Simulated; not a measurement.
# Angle-resolved view of monolayer ZrS3

How far below the vacuum do the levels of monolayer ZrS3 lie, and where along the normal do they sit?

Calculated with an electronic-structure code; DFT, PBEsol, plane-wave PAW, default files, scalar-relativistic.

### 1. The starting structure

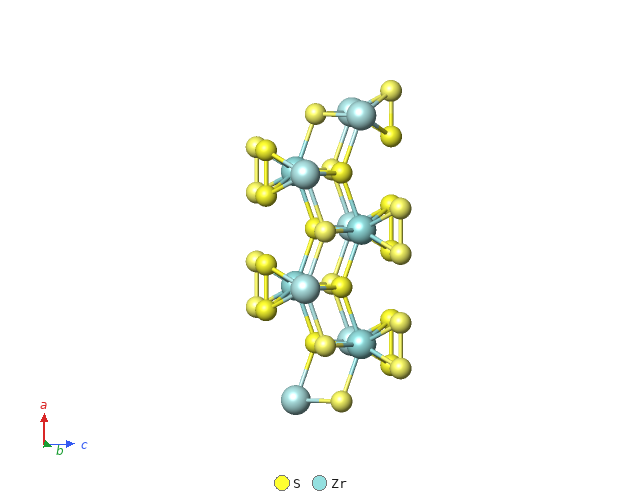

The starting structure, seen from the side, with the c axis across the page (sulfur yellow, zirconium light teal). 2×1×1 cells are drawn. Some periodic images of atoms are drawn too.

The cell holds 8 atoms: 6 S and 2 Zr. Cell: a = 5.178 Å, b = 3.652 Å, c = 20.912 Å, α = 90.0°, β = 90.0°, γ = 90.0°. It derives from ZrS3. How the cell was made: sheets cut from a layered crystal; 1 sheet. Regions: L1, 2 atoms (2 S); L2, 1 atom (1 Zr); L3, 1 atom (1 S); in, 2 atoms (1 S and 1 Zr); rest, 2 atoms (2 S). Vacuum lies along c.

Coordinates:

```cif
data_structure
_symmetry_space_group_name_H-M 'P 1'
_symmetry_Int_Tables_number 1
_cell_length_a 5.1785
_cell_length_b 3.6516
_cell_length_c 20.9120
_cell_angle_alpha 90.000
_cell_angle_beta 90.000
_cell_angle_gamma 90.000
_cell_volume 395.44
loop_
_atom_site_label
_atom_site_type_symbol
_atom_site_fract_x
_atom_site_fract_y
_atom_site_fract_z
_atom_site_occupancy
S1 S 0.93664 0.25000 0.64135 1
S2 S 0.33436 0.25000 0.64123 1
Zr3 Zr 0.13520 0.75000 0.56620 1
S4 S 0.63530 0.75000 0.52303 1
S5 S 0.13525 0.25000 0.47697 1
Zr6 Zr 0.63534 0.25000 0.43380 1
S7 S 0.43619 0.75000 0.35877 1
S8 S 0.83390 0.75000 0.35865 1
```

### 2. Relaxation

The cut or typed positions aren't at rest, and spectra shift with geometry, so the relaxation comes first. A dispersion term is on.

The input, input.yaml:

```yaml
crystal:
  lattice:
    - [5.178484273, 0.0, 0.0]
    - [0.0, 3.65162466, 0.0]
    - [0.0, 0.0, 20.9120110882]
  atoms:
    - { symbol: S, position: [0.936644859, 0.25, 0.641354437] }
    - { symbol: S, position: [0.334358237, 0.25, 0.641231533] }
    - { symbol: Zr, position: [0.135204167, 0.75, 0.566202091] }
    - { symbol: S, position: [0.635296352, 0.75, 0.523026102] }
    - { symbol: S, position: [0.135250859, 0.25, 0.476973898] }
    - { symbol: Zr, position: [0.635343044, 0.25, 0.433797909] }
    - { symbol: S, position: [0.436188974, 0.75, 0.358768467] }
    - { symbol: S, position: [0.833902352, 0.75, 0.358645563] }
kpoints:
  mp_grid: { grid: [4, 6, 1] }
scf:
  occupations: { method: fermi_dirac, width: 0.02 }
  n_extra_bands: 8
hamiltonian:
  xc: pbesol
  pseudopotentials: { kind: paw }
  dispersion: d3bj
output:
  forces: true
  write_potential: true
  volumetric_format: []
relax:
  f_tol: 0.03
  max_steps: 45
  cell: { fix: [c, alpha, beta] }
```

Command:

```console
> dft run input.yaml --threads 2 --pin off --max-ram 4096MiB --backend cpu --events-out ev --progress --plain --runs-dir out
```

Numbers of over 12 decimals in the logs are rounded to 6 here.

What it wrote:

```text
scf.n_extra_bands = 8 over 30 filled bands (N_el = 60.0): the run solves 38 bands
Engine: dft, aarch64-unknown-linux-gnu
Pseudopotentials: kind: paw
Pseudopotential: S, paw, valence charge 6, recommended cutoff 420 eV (normal), S.paw
Pseudopotential: Zr, paw, valence charge 12, recommended cutoff 420 eV (normal), Zr.paw
Functional definition: PBEsol
  exchange = pbesol_x
  correlation = pbesol_c
Crystal: 8 atoms, lattice volume = 395.444 Å³
Basis set: ecut = 420 eV, 7713 PW (Γ), exchange–correlation on 72×50×288 points (8 copies of the dense FFT grid, shifted against one another)
Bands: 38, of which v1, the nominal top of the filled ones, is band 30 counted from 1 (29 counted from 0)
Symmetry: 4 space group operations
Space group: P21/m (ITA 11), of the structure as read, at distance tolerance 7.3e-5 Å
k-points: 12 of 24
Non-local potential: S, projectors of the file, l = 0: 2, l = 1: 2, l = 2: 2
Non-local potential: Zr, projectors of the file, l = 0: 3, l = 1: 2, l = 2: 2, l = 3: 2
PAW form: soft (Blöchl's): semilocal exchange-correlation on the pseudo side does not see the compensation charge
PAW frozen core: S, regenerated for the run's functional, and the local potential with it (the file was generated under x = pbe(κ = 0.804, μ = 0.219515), c = pbe(β = 0.066725))
PAW frozen core: Zr, regenerated for the run's functional, and the local potential with it (the file was generated under x = pbe(κ = 0.804, μ = 0.219515), c = pbe(β = 0.066725))
PAW one-centre angular grid: S, 110 points (default); XC on 64 Gauss nodes
PAW one-centre angular grid: Zr, 590 points (default); XC on 64 Gauss nodes
Initial density: superposition of atomic densities (neutral atoms: chi_scale 0, normalization atom), corrected by the library's trained network
Initial wavefunctions: pseudopotential atomic-orbital guess
Functional: x = pbesol(κ = 0.804, μ = 0.123457), c = pbesol(β = 0.046)
SCF iter   1: F=—  HF=-13578.807372 eV  |F-HF|=—  |Δ(HF+E_count)|=         —  Δρ=4.61e-3  dr2=2.59e-1  ethr=1.77e-3  ⟨swp⟩=8.7  Hψ=2349  notcnv=0  defer=1
preconditioner: auto → Resta (q_TF=auto, 1.993 Å⁻¹)  ε∞=3.2  [insulator: Δε(μ)=1.028 eV  Ē_g=8.325 eV  σ=0.020 eV  W_gap=1.00  n_scr=48 (ndim 8)  ℏωp=12.4 eV  f_vac=0.554  D(μ)=0.00/eV (n_scr^D=0)  ε∞_Penn≈3.2  vacuum switching on, ρ_ref=5.0e-3 e/Å³]
SCF iter   2: F=—  HF=-13578.781040 eV  |F-HF|=—  |Δ(HF+E_count)|=   2.63e-2  Δρ=2.24e-3  dr2=4.25e-2  ethr=4.32e-4  ⟨swp⟩=3.1  Hψ=821  notcnv=0  defer=29
SCF iter   3: F=—  HF=-13578.775899 eV  |F-HF|=—  |Δ(HF+E_count)|=   5.14e-3  Δρ=1.12e-3  dr2=4.67e-3  ethr=7.08e-5  ⟨swp⟩=2.4  Hψ=682  notcnv=0  defer=29
SCF iter   4: F=—  HF=-13578.776929 eV  |F-HF|=—  |Δ(HF+E_count)|=   1.03e-3  Δρ=1.87e-4  dr2=2.29e-4  ethr=7.78e-6  ⟨swp⟩=2.5  Hψ=848  notcnv=0  defer=29
SCF iter   5: F=—  HF=-13578.776982 eV  |F-HF|=—  |Δ(HF+E_count)|=   5.24e-5  Δρ=5.46e-5  dr2=2.84e-5  ethr=3.82e-7  ⟨swp⟩=2.6  Hψ=801  notcnv=0  defer=29
SCF iter   6: F=—  HF=-13578.776922 eV  |F-HF|=—  |Δ(HF+E_count)|=   6.02e-5  Δρ=2.08e-5  dr2=3.03e-6  ethr=4.73e-8  ⟨swp⟩=2.0  Hψ=648  notcnv=0  defer=29
SCF iter   7: F=—  HF=-13578.776922 eV  |F-HF|=—  |Δ(HF+E_count)|=   7.53e-7  Δρ=1.03e-5  dr2=8.22e-7  ethr=5.05e-9  ⟨swp⟩=2.2  Hψ=731  notcnv=0  defer=29
SCF iter   8: F=-13578.776922 eV  HF=-13578.776922 eV  |F-HF|=2.03e-9  |Δ(HF+E_count)|=  7.28e-11  Δρ=2.21e-6  dr2=3.13e-8  ethr=1.67e-10  ⟨swp⟩=8.4  Hψ=3548  notcnv=0
SCF 1 converged in 8 iterations: F = -13578.776922 eV  dr2 = 3.13e-8
  greatest PAW one-centre occupation: 0.996 electrons in one spin orbital (limit 2), on the Zr atom at site 5 (counted from 0), in its partial waves of l = 0
relax step   1: F+E_penalty+E_count = -13578.77692241 eV  Δ(F+E_penalty+E_count) = +0.000e0 eV  max|allowed force component| = 2.665e-1 eV/Å  Δτ_max = 0.0000 Å  P = -1.697 GPa  Ω = 395.444 Å³  fix = [c, alpha, beta]  reactions: c -1.412 GPa; beta +0.003 GPa/rad  (8 SCF iters, dr2 threshold 1.00e-7 eV, accepted)
Crystal: 8 atoms, lattice volume = 369.432 Å³
Basis set: ecut = 420 eV, 7235 PW (Γ), exchange–correlation on 72×50×288 points (8 copies of the dense FFT grid, shifted against one another)
Initial density: handed on by an earlier stage of this run
Initial wavefunctions: those handed on with the density
iter 1 solved again at ethr=1.04e-3 eV; its pass at ethr=3.10e-3 eV (dr2=6.27e-1 eV) is discarded
SCF iter   1: F=—  HF=-13578.715061 eV  |F-HF|=—  |Δ(HF+E_count)|=         —  Δρ=1.06e-2  dr2=6.34e-1  ethr=1.04e-3  ⟨swp⟩=1.7  Hψ=2926  notcnv=0
preconditioner: auto → Resta (q_TF=auto, 2.015 Å⁻¹)  ε∞=3.2  [insulator: Δε(μ)=0.696 eV  Ē_g=8.690 eV  σ=0.020 eV  W_gap=1.00  n_scr=48 (ndim 8)  ℏωp=12.8 eV  f_vac=0.572  D(μ)=0.00/eV (n_scr^D=0)  ε∞_Penn≈3.2  vacuum switching on, ρ_ref=5.5e-3 e/Å³]
SCF iter   2: F=—  HF=-13578.619500 eV  |F-HF|=—  |Δ(HF+E_count)|=   9.56e-2  Δρ=4.95e-3  dr2=1.27e-1  ethr=1.04e-3  ⟨swp⟩=3.4  Hψ=806  notcnv=0
SCF iter   3: F=—  HF=-13578.599791 eV  |F-HF|=—  |Δ(HF+E_count)|=   1.97e-2  Δρ=2.85e-3  dr2=2.15e-2  ethr=2.11e-4  ⟨swp⟩=2.8  Hψ=753  notcnv=0  defer=20
SCF iter   4: F=—  HF=-13578.596858 eV  |F-HF|=—  |Δ(HF+E_count)|=   2.93e-3  Δρ=1.13e-3  dr2=3.75e-3  ethr=3.59e-5  ⟨swp⟩=2.3  Hψ=659  notcnv=0  defer=22
SCF iter   5: F=—  HF=-13578.596384 eV  |F-HF|=—  |Δ(HF+E_count)|=   4.74e-4  Δρ=2.05e-4  dr2=1.24e-4  ethr=6.24e-6  ⟨swp⟩=2.4  Hψ=734  notcnv=0  defer=22
SCF iter   6: F=—  HF=-13578.596443 eV  |F-HF|=—  |Δ(HF+E_count)|=   5.93e-5  Δρ=3.61e-5  dr2=5.08e-6  ethr=2.06e-7  ⟨swp⟩=2.3  Hψ=747  notcnv=0  defer=22
SCF iter   7: F=-13578.596445 eV  HF=-13578.596445 eV  |F-HF|=3.26e-8  |Δ(HF+E_count)|=   1.09e-6  Δρ=7.15e-6  dr2=2.03e-7  ethr=1.33e-9  ⟨swp⟩=11.9  Hψ=3961  notcnv=0
SCF 2 converged in 7 iterations: F = -13578.596445 eV  dr2 = 2.03e-7
relax step   2: F+E_penalty+E_count = -13578.59644454 eV  Δ(F+E_penalty+E_count) = +1.805e-1 eV  max|allowed force component| = 7.821e-1 eV/Å  Δτ_max = 0.1940 Å  P = +2.314 GPa  Ω = 369.432 Å³  energy of the carried Pulay correction = +9.849e-4 eV  fix = [c, alpha, beta]  (7 SCF iters, dr2 threshold 8.00e-7 eV, rejected (line search))
Crystal: 8 atoms, lattice volume = 377.359 Å³
Basis set: ecut = 420 eV, 7347 PW (Γ), exchange–correlation on 72×50×288 points (8 copies of the dense FFT grid, shifted against one another)
iter 1 solved again at ethr=6.14e-4 eV; its pass at ethr=3.10e-3 eV (dr2=3.68e-1 eV) is discarded
SCF iter   1: F=—  HF=-13579.000325 eV  |F-HF|=—  |Δ(HF+E_count)|=         —  Δρ=9.25e-3  dr2=3.68e-1  ethr=6.14e-4  ⟨swp⟩=2.3  Hψ=2707  notcnv=0
preconditioner: auto → Resta (q_TF=auto, 2.008 Å⁻¹)  ε∞=3.2  [insulator: Δε(μ)=0.972 eV  Ē_g=8.635 eV  σ=0.020 eV  W_gap=1.00  n_scr=48 (ndim 8)  ℏωp=12.7 eV  f_vac=0.553  D(μ)=0.00/eV (n_scr^D=0)  ε∞_Penn≈3.2  vacuum switching on, ρ_ref=5.4e-3 e/Å³]
SCF iter   2: F=—  HF=-13578.943798 eV  |F-HF|=—  |Δ(HF+E_count)|=   5.65e-2  Δρ=4.12e-3  dr2=7.10e-2  ethr=6.13e-4  ⟨swp⟩=3.4  Hψ=783  notcnv=0
SCF iter   3: F=—  HF=-13578.934417 eV  |F-HF|=—  |Δ(HF+E_count)|=   9.38e-3  Δρ=2.39e-3  dr2=1.73e-2  ethr=1.18e-4  ⟨swp⟩=2.9  Hψ=795  notcnv=0  defer=19
SCF iter   4: F=—  HF=-13578.932374 eV  |F-HF|=—  |Δ(HF+E_count)|=   2.04e-3  Δρ=2.97e-4  dr2=2.92e-4  ethr=2.88e-5  ⟨swp⟩=2.5  Hψ=766  notcnv=0  defer=24
SCF iter   5: F=—  HF=-13578.932431 eV  |F-HF|=—  |Δ(HF+E_count)|=   5.75e-5  Δρ=9.97e-5  dr2=4.68e-5  ethr=4.86e-7  ⟨swp⟩=2.5  Hψ=831  notcnv=0  defer=24
SCF iter   6: F=—  HF=-13578.932396 eV  |F-HF|=—  |Δ(HF+E_count)|=   3.49e-5  Δρ=2.95e-5  dr2=4.65e-6  ethr=7.80e-8  ⟨swp⟩=2.1  Hψ=670  notcnv=0  defer=24
SCF iter   7: F=—  HF=-13578.932362 eV  |F-HF|=—  |Δ(HF+E_count)|=   3.41e-5  Δρ=7.09e-6  dr2=3.05e-7  ethr=7.76e-9  ⟨swp⟩=2.0  Hψ=670  notcnv=0  defer=24
SCF iter   8: F=—  HF=-13578.932363 eV  |F-HF|=—  |Δ(HF+E_count)|=   1.99e-7  Δρ=1.64e-6  dr2=1.91e-8  ethr=5.08e-10  ⟨swp⟩=2.0  Hψ=674  notcnv=0  defer=24
SCF iter   9: F=—  HF=-13578.932363 eV  |F-HF|=—  |Δ(HF+E_count)|=   9.05e-9  Δρ=3.97e-7  dr2=8.87e-10  ethr=3.18e-11  ⟨swp⟩=2.0  Hψ=664  notcnv=0  defer=24
SCF iter  10: F=—  HF=-13578.932363 eV  |F-HF|=—  |Δ(HF+E_count)|=  6.22e-10  Δρ=1.23e-7  dr2=8.14e-11  ethr=1.00e-12  ⟨swp⟩=8.0  Hψ=2715  notcnv=0
SCF iter  11: F=-13578.932363 eV  HF=-13578.932363 eV  |F-HF|=0.00e0  |Δ(HF+E_count)|=  2.91e-11  Δρ=3.91e-8  dr2=1.32e-11  ethr=1.00e-12  ⟨swp⟩=7.0  Hψ=2351  notcnv=0
SCF 3 converged in 11 iterations: F = -13578.932363 eV  dr2 = 1.32e-11
relax step   3: F+E_penalty+E_count = -13578.93236259 eV  Δ(F+E_penalty+E_count) = -1.554e-1 eV  max|allowed force component| = 8.124e-2 eV/Å  Δτ_max = 0.0375 Å  P = -0.234 GPa  Ω = 377.359 Å³  energy of the carried Pulay correction = +6.777e-4 eV  fix = [c, alpha, beta]  reactions: c -0.279 GPa; beta +0.000 GPa/rad  (11 SCF iters, accepted)
Crystal: 8 atoms, lattice volume = 375.022 Å³
Basis set: ecut = 420 eV, 7303 PW (Γ), exchange–correlation on 72×50×288 points (8 copies of the dense FFT grid, shifted against one another)
iter 1 solved again at ethr=6.11e-6 eV; its pass at ethr=3.10e-3 eV (dr2=3.67e-3 eV) is discarded
SCF iter   1: F=—  HF=-13578.938403 eV  |F-HF|=—  |Δ(HF+E_count)|=         —  Δρ=8.30e-4  dr2=3.89e-3  ethr=6.11e-6  ⟨swp⟩=3.4  Hψ=2536  notcnv=0
preconditioner: auto → Resta (q_TF=auto, 2.010 Å⁻¹)  ε∞=3.2  [insulator: Δε(μ)=0.911 eV  Ē_g=8.585 eV  σ=0.020 eV  W_gap=1.00  n_scr=48 (ndim 8)  ℏωp=12.7 eV  f_vac=0.557  D(μ)=0.00/eV (n_scr^D=0)  ε∞_Penn≈3.2  vacuum switching on, ρ_ref=5.3e-3 e/Å³]
SCF iter   2: F=—  HF=-13578.937763 eV  |F-HF|=—  |Δ(HF+E_count)|=   6.40e-4  Δρ=3.83e-4  dr2=6.66e-4  ethr=6.11e-6  ⟨swp⟩=2.3  Hψ=665  notcnv=0
SCF iter   3: F=—  HF=-13578.937664 eV  |F-HF|=—  |Δ(HF+E_count)|=   9.84e-5  Δρ=2.07e-4  dr2=1.35e-4  ethr=1.11e-6  ⟨swp⟩=2.0  Hψ=625  notcnv=0
SCF iter   4: F=—  HF=-13578.937617 eV  |F-HF|=—  |Δ(HF+E_count)|=   4.76e-5  Δρ=9.26e-5  dr2=2.53e-5  ethr=2.24e-7  ⟨swp⟩=1.9  Hψ=598  notcnv=0
SCF iter   5: F=—  HF=-13578.937614 eV  |F-HF|=—  |Δ(HF+E_count)|=   2.94e-6  Δρ=1.93e-5  dr2=1.18e-6  ethr=4.22e-8  ⟨swp⟩=2.3  Hψ=732  notcnv=0
SCF iter   6: F=-13578.937614 eV  HF=-13578.937614 eV  |F-HF|=1.21e-8  |Δ(HF+E_count)|=   1.53e-7  Δρ=4.14e-6  dr2=8.89e-8  ethr=6.88e-10  ⟨swp⟩=11.0  Hψ=3614  notcnv=0
SCF 4 converged in 6 iterations: F = -13578.937614 eV  dr2 = 8.89e-8
relax step   4: F+E_penalty+E_count = -13578.93761377 eV  Δ(F+E_penalty+E_count) = -5.251e-3 eV  max|allowed force component| = 4.702e-2 eV/Å  Δτ_max = 0.0180 Å  P = +0.061 GPa  Ω = 375.022 Å³  energy of the carried Pulay correction = +7.676e-4 eV  fix = [c, alpha, beta]  reactions: c +0.075 GPa; beta +0.000 GPa/rad  (6 SCF iters, dr2 threshold 4.13e-7 eV, accepted)
Crystal: 8 atoms, lattice volume = 375.164 Å³
iter 1 solved again at ethr=2.63e-7 eV; its pass at ethr=3.10e-3 eV (dr2=1.58e-4 eV) is discarded
SCF iter   1: F=—  HF=-13578.937951 eV  |F-HF|=—  |Δ(HF+E_count)|=         —  Δρ=2.03e-4  dr2=1.64e-4  ethr=2.63e-7  ⟨swp⟩=3.7  Hψ=2502  notcnv=0
preconditioner: auto → Resta (q_TF=auto, 2.010 Å⁻¹)  ε∞=3.2  [insulator: Δε(μ)=0.920 eV  Ē_g=8.588 eV  σ=0.020 eV  W_gap=1.00  n_scr=48 (ndim 8)  ℏωp=12.7 eV  f_vac=0.556  D(μ)=0.00/eV (n_scr^D=0)  ε∞_Penn≈3.2  vacuum switching on, ρ_ref=5.3e-3 e/Å³]
SCF iter   2: F=—  HF=-13578.937924 eV  |F-HF|=—  |Δ(HF+E_count)|=   2.64e-5  Δρ=9.12e-5  dr2=3.13e-5  ethr=2.63e-7  ⟨swp⟩=2.0  Hψ=612  notcnv=0
SCF iter   3: F=—  HF=-13578.937885 eV  |F-HF|=—  |Δ(HF+E_count)|=   3.90e-5  Δρ=4.96e-5  dr2=6.64e-6  ethr=5.22e-8  ⟨swp⟩=2.0  Hψ=608  notcnv=0
SCF iter   4: F=—  HF=-13578.937884 eV  |F-HF|=—  |Δ(HF+E_count)|=   6.78e-7  Δρ=7.15e-6  dr2=1.53e-7  ethr=1.11e-8  ⟨swp⟩=2.8  Hψ=808  notcnv=0
SCF iter   5: F=-13578.937884 eV  HF=-13578.937884 eV  |F-HF|=1.01e-8  |Δ(HF+E_count)|=   2.51e-8  Δρ=2.31e-6  dr2=2.62e-8  ethr=2.30e-10  ⟨swp⟩=10.3  Hψ=3353  notcnv=0
SCF 5 converged in 5 iterations: F = -13578.937884 eV  dr2 = 2.62e-8
relax step   5: F+E_penalty+E_count = -13578.93788447 eV  Δ(F+E_penalty+E_count) = -2.707e-4 eV  max|allowed force component| = 3.924e-3 eV/Å  Δτ_max = 0.0041 Å  P = -0.002 GPa  Ω = 375.164 Å³  energy of the carried Pulay correction = +7.621e-4 eV  fix = [c, alpha, beta]  reactions: c -0.005 GPa; beta +0.000 GPa/rad  (5 SCF iters, dr2 threshold 1.38e-7 eV, accepted)
Basis set: ecut = 420 eV, 7303 PW (Γ), exchange–correlation on 72×48×288 points (8 copies of the dense FFT grid, shifted against one another)
Initial wavefunctions: pseudopotential atomic-orbital guess (no wavefunctions were taken with the density)
iter 1 solved again at ethr=7.58e-7 eV; its pass at ethr=3.10e-3 eV (dr2=4.55e-4 eV) is discarded
SCF iter   1: F=—  HF=-13578.936853 eV  |F-HF|=—  |Δ(HF+E_count)|=         —  Δρ=2.25e-5  dr2=2.23e-7  ethr=7.58e-7  ⟨swp⟩=3.8  Hψ=3694  notcnv=0
eigensolver tolerance schedule: the retry pair's looser diagonalisation over-reported the residual by 2040.70 of it (diagonalisation noise at 1.00 of the residual, at the tolerance the schedule requests for it); recorded, not acted on — ethr = c·dr2/N_el stays at c = 1.0e-1
preconditioner: auto → Resta (q_TF=auto, 2.010 Å⁻¹)  ε∞=3.2  [insulator: Δε(μ)=0.918 eV  Ē_g=8.585 eV  σ=0.020 eV  W_gap=1.00  n_scr=48 (ndim 8)  ℏωp=12.7 eV  f_vac=0.556  D(μ)=0.00/eV (n_scr^D=0)  ε∞_Penn≈3.2  vacuum switching on, ρ_ref=5.3e-3 e/Å³]
SCF iter   2: F=—  HF=-13578.937216 eV  |F-HF|=—  |Δ(HF+E_count)|=   3.62e-4  Δρ=1.15e-5  dr2=5.25e-8  ethr=3.71e-10  ⟨swp⟩=3.4  Hψ=1120  notcnv=0
SCF iter   3: F=—  HF=-13578.937216 eV  |F-HF|=—  |Δ(HF+E_count)|=   1.64e-7  Δρ=1.84e-6  dr2=7.72e-9  ethr=8.74e-11  ⟨swp⟩=3.0  Hψ=857  notcnv=0
SCF iter   4: F=—  HF=-13578.937216 eV  |F-HF|=—  |Δ(HF+E_count)|=   1.99e-9  Δρ=3.11e-7  dr2=2.85e-10  ethr=1.29e-11  ⟨swp⟩=2.0  Hψ=694  notcnv=0
SCF iter   5: F=—  HF=-13578.937216 eV  |F-HF|=—  |Δ(HF+E_count)|=  6.55e-11  Δρ=1.29e-7  dr2=8.39e-11  ethr=1.00e-12  ⟨swp⟩=9.0  Hψ=2671  notcnv=0
SCF iter   6: F=-13578.937216 eV  HF=-13578.937216 eV  |F-HF|=0.00e0  |Δ(HF+E_count)|=  3.64e-12  Δρ=6.74e-8  dr2=4.55e-11  ethr=1.00e-12  ⟨swp⟩=7.0  Hψ=2298  notcnv=0
SCF 6 converged in 6 iterations: F = -13578.937216 eV  dr2 = 4.55e-11
relax step   6: F+E_penalty+E_count = -13578.93721574 eV  Δ(F+E_penalty+E_count) = +6.687e-4 eV  max|allowed force component| = 3.856e-3 eV/Å  Δτ_max = 0.0000 Å  P = -0.003 GPa  Ω = 375.164 Å³  fix = [c, alpha, beta]  reactions: c -0.005 GPa; beta +0.000 GPa/rad  stress off target by 2.51e-3 GPa on what of the cell is left free  SCF on the basis re-selected at this cell (its energy is not comparable with the rows above)  (6 SCF iters)
basis re-selected at this cell: Δ(F+E_penalty+E_count) = +6.687e-4 eV, ΔP = -0.001 GPa vs the last step (what re-selecting the basis moved, of the pressure what is left beyond the Pulay correction that the steps carried, after the strain that the cell walked since its last selection, with what the two solves' SCF thresholds leave and, on support functions, any second-order correction that the steps lacked; it is no measure of the basis error at this ecutwfc). The dense FFT grid was sized anew with the basis: this SCF ran on 36×24×144 points, the steps before it on 36×25×144, so part of this shift can come from that change (see relax.cell in the input reference). [rest of the remark cut]
WARN: The output density's exchange-correlation potential varies sharply where the density is thin. Do not read a vacuum level from v_tot or v_xc, or from such a field of the output density. On a cell that repeats whose density bears no net charge and no dipole along the vacuum's axis use v_es (v_loc + v_h of the components); under efield.dipole_correction with no amplitude use v_es + v_field, which holds any externa [...]
SCF converged after 6 iterations
Free energy (F): -13578.937216 eV
Harris-Foulkes:  -13578.937216 eV  (|F-HF|=0.00e0)
Internal energy: -13578.937216 eV  (E = F + TS)
E sigma→0 (E₀):  -13578.937216 eV
Fermi energy:    0.487024 eV
--- Per-component energies (eV) ---
  E_band       = -746.254351
  E_kinetic    = 1313.410449
  E_local      = -28902.710601  (includes V_loc(G=0)·N_el)
  E_nonlocal   = 332.387995
  E_hartree    = 13806.272790
  E_xc         = -901.844711
  E_vxc        = -910.281482  (∫ρ·V_xc dr)
  E_paw        = -9304.155866  (= ΣΔE_a)
  E_vpaw       = -191.606786  (= ΣTr[D̂ρ^β])
  E_aug_tail   = 0.000056  (compensation charges beyond the density's cutoff)
  E_ewald      = 10079.046623
  E_disp       = -2.047088  (pairwise vdW)
  E_core_change = 0.703137  (= ΣΔE_core)
  E_smearing   = -0.000000  (= −TS)
  E_closure    = -0.000000  (closes the sum)
  Σ components = -13578.937216   (vs F -13578.937216, Δ=0.00e0)
--- Forces (eV/Å), atoms counted from 1 ---
  atom   1  S     -0.00174867    -0.00000000     0.00065204
  atom   2  S      0.00159785     0.00000000     0.00145925
  atom   3  Zr     0.00017988    -0.00000000     0.00054679
  atom   4  S     -0.00006418     0.00000000    -0.00385563
  atom   5  S      0.00006418    -0.00000000     0.00385563
  atom   6  Zr    -0.00017988     0.00000000    -0.00054679
  atom   7  S     -0.00159785    -0.00000000    -0.00145925
  atom   8  S      0.00174867     0.00000000    -0.00065204
  max |Σ_I F_I| component: 4.34e-19 eV/Å
--- Stress (GPa, compression-positive) ---
       -0.001059      -0.000000      -0.000194
       -0.000000      -0.002514      -0.000000
       -0.000194      -0.000000      -0.005443
  P = ⅓ Tr σ = -0.0030 GPa (-0.030 kbar)
--- Band table (eV; the first three rows and the last of 12) ---
  k-point 0: bands = [... 26 lower, -0.4034, -0.3423, -0.1280, -0.0525, 0.9391, 1.5293, 3.5176, 3.5823, ... 4 higher]
  k-point 1: bands = [... 26 lower, -0.8258, -0.5681, -0.5069, -0.4485, 1.6668, 2.2388, 3.5071, 3.6584, ... 4 higher]
  k-point 2: bands = [... 26 lower, -1.4520, -1.4395, -0.7945, -0.6723, 2.8224, 2.9664, 3.5413, 3.8314, ... 4 higher]
  k-point 11: bands = [... 26 lower, -1.6178, -1.6178, -1.0678, -1.0678, 1.5463, 1.5463, 3.2668, 3.2668, ... 4 higher]
--- Relaxed structure (5 steps of the walk, 4 accepted, 1 SCFs on fresh bases) ---
  F+E_penalty+E_count = -13578.93721574 eV   max|allowed force component| = 3.856e-3 eV/Å   (the final SCF, on the basis selected at the relaxed cell)
  cell:  # Å, volume = 375.1641 Å³
    - [5.025114, 0.0, 0]
    - [0.0, 3.570093, 0.0]
    - [0, 0.0, 20.9120110882]
  atoms:
    - { symbol: S, position: [0.928291, 0.25, 0.639865] }
    - { symbol: S, position: [0.342420, 0.25, 0.639821] }
    - { symbol: Zr, position: [0.135271, 0.75, 0.565623] }
    - { symbol: S, position: [0.635280, 0.75, 0.523593] }
    - { symbol: S, position: [0.135267, 0.25, 0.476407] }
    - { symbol: Zr, position: [0.635276, 0.25, 0.434377] }
    - { symbol: S, position: [0.428128, 0.75, 0.360179] }
    - { symbol: S, position: [0.842256, 0.75, 0.360135] }
```

Run time: 43 s. Hardware: 2 threads of Arm Neoverse V1, shared host; peak memory 0.67 GiB; 84 s of CPU time.

(Part 1 of 3 ends here.)

[Logs are printed without paths, hosts, clocks, repeated set-up lines and the standing remarks that a program may print on its own settings, such as how far it seeks lower states.]

[Hosts, paths, dates, database ids (printed as entryN), source tags and the programs' standing remarks are cut or masked in the printed files.]

[Maps of the electrostatic potential energy from the program leave out the sawtooth potential of an applied field or a dipole correction, so their vacuum need not be flat; work functions include it.]
